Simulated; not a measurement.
# Electron bands of CsPbCl₃

CsPbCl₃ (space group Pm3̄m, No. 221); a = 5.605 Å. The bands below were calculated with the PBEsol functional (a plane-wave cutoff of 420 eV and 5 × 5 × 5 k-points). Dots are the computed points. Zero is the top of the valence band.

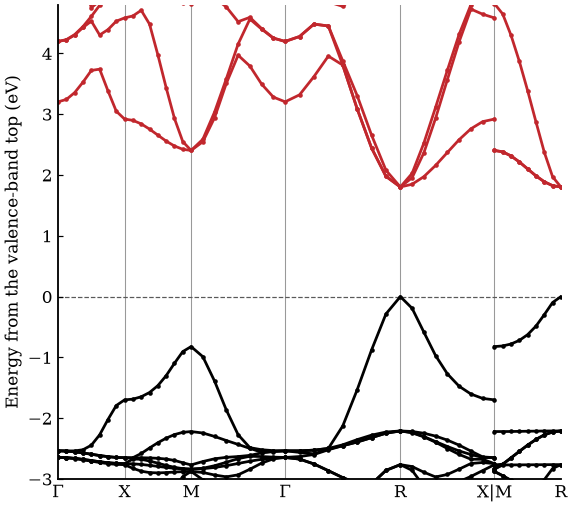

Both band edges lie at R on this path. The gap is 1.80 eV and direct on this path, to within 0.01 eV. Gaps from PBEsol tend to fall short of measured ones, often by a third or more. Spin–orbit coupling is left out; with Pb in the crystal it would split and shift some of these bands, gaps included.

```
point  highest filled (eV)  lowest empty (eV)  difference (eV)
    Γ                −2.54               3.20             5.74
    X                −1.70               2.92             4.62
    M                −0.82               2.40             3.23
    R                 0.00               1.80             1.80
```

Cost of the run (SCF and bands, PBEsol, CsPbCl3, 5 atoms, k-mesh 5×5×5, cutoff 420 eV): 5.5 s of wall time on 4 threads of Intel Xeon at 2.50GHz (Skylake/Cascade Lake), shared host.
